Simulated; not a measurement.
# Phonons of LiH with PBE+D3(BJ), LDA and PBE

LiH in the cubic space group Fm3̄m. Each set was computed in Quantum ESPRESSO at the lattice constants that its functional gives at zero pressure. All runs share their settings: phonons by finite displacements in a 4 × 4 × 4 supercell.

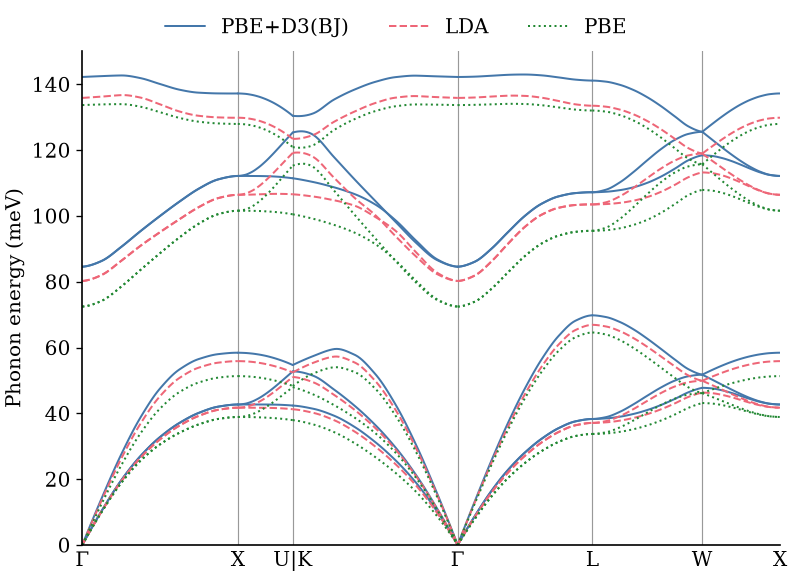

| functional | lattice constants | highest frequency on the path |
| --- | --- | --- |
| PBE+D3(BJ) | a = 3.878 Å | 143.0 meV |
| LDA | a = 3.910 Å | 136.7 meV |
| PBE | a = 4.007 Å | 134.1 meV |

PBE+D3(BJ) has the smallest cell and the highest top frequency, PBE the largest cell and the lowest: 10.3 % more volume goes with a top frequency 6.2 % lower. At X the lowest branch lies at 42.7 meV (PBE+D3(BJ)), 41.7 meV (LDA) and 38.9 meV (PBE).

Wall times in the study that this comes from, which may hold more runs than are used here (LiH, cutoff 45 Ry), on shared hosts:

| program | run | level | atoms | k-mesh | supercell | hardware | runs | wall time |
| --- | --- | --- | --- | --- | --- | --- | --- | --- |
| Quantum ESPRESSO's pw.x | SCF | PBE+D3(BJ) | 2 | 8×8×8 to 12×12×12 | – | 8 MPI ranks of Arm Neoverse V1 | 2 | 1.1 to 1.3 s each |
| Quantum ESPRESSO's pw.x | cell relaxation | PBE+D3(BJ) | 2 | 10×10×10 | – | 8 MPI ranks of Arm Neoverse V1 | 1 | 3.4 s |
| Quantum ESPRESSO's d3hess.x | Hessian of the dispersion term | PBE+D3(BJ) | 2 | 12×12×12 | – | 1 thread of Arm Neoverse V1 | 1 | 2.7 s |
| Quantum ESPRESSO's ph.x | phonons by linear response | PBE+D3(BJ) | 2 | 12×12×12 | – | 8 MPI ranks of Arm Neoverse V1 | 1 | 7.9 s |
| Quantum ESPRESSO's pw.x | SCF | PBE+D3(BJ) | 128 in the unit cell | 2×2×2 | 4×4×4 | 4 MPI ranks of Arm Neoverse V1 | 2 | 14 to 15 min each |
| Quantum ESPRESSO's pw.x | SCF | LDA | 2 | 8×8×8 to 12×12×12 | – | 8 MPI ranks of Arm Neoverse V1 | 2 | 1.1 to 1.2 s each |
| Quantum ESPRESSO's pw.x | cell relaxation | LDA | 2 | 10×10×10 | – | 8 MPI ranks of Arm Neoverse V1 | 1 | 2.8 s |
| Quantum ESPRESSO's ph.x | phonons by linear response | LDA | 2 | 12×12×12 | – | 8 MPI ranks of Arm Neoverse V1 | 1 | 6 s |
| Quantum ESPRESSO's pw.x | SCF | LDA | 128 in the unit cell | 2×2×2 | 4×4×4 | 4 MPI ranks of Arm Neoverse V1 | 2 | 13 to 15 min each |
| Quantum ESPRESSO's pw.x | SCF | PBE | 2 | 8×8×8 to 12×12×12 | – | 4 MPI ranks of Arm Neoverse V2 | 2 | 0.99 to 1.3 s each |
| Quantum ESPRESSO's pw.x | cell relaxation | PBE | 2 | 10×10×10 | – | 4 MPI ranks of Arm Neoverse V2 | 1 | 3.4 s |
| Quantum ESPRESSO's ph.x | phonons by linear response | PBE | 2 | 12×12×12 | – | 4 MPI ranks of Arm Neoverse V2 | 1 | 8.5 s |
| Quantum ESPRESSO's pw.x | SCF | PBE | 128 in the unit cell | 2×2×2 | 4×4×4 | 2 MPI ranks of Arm Neoverse V2 | 2 | 16 min each |

Each time is that of one step. Some steps read the files of earlier runs, which need not all be listed here.

[This study's Quantum ESPRESSO runs used version 7.5.]
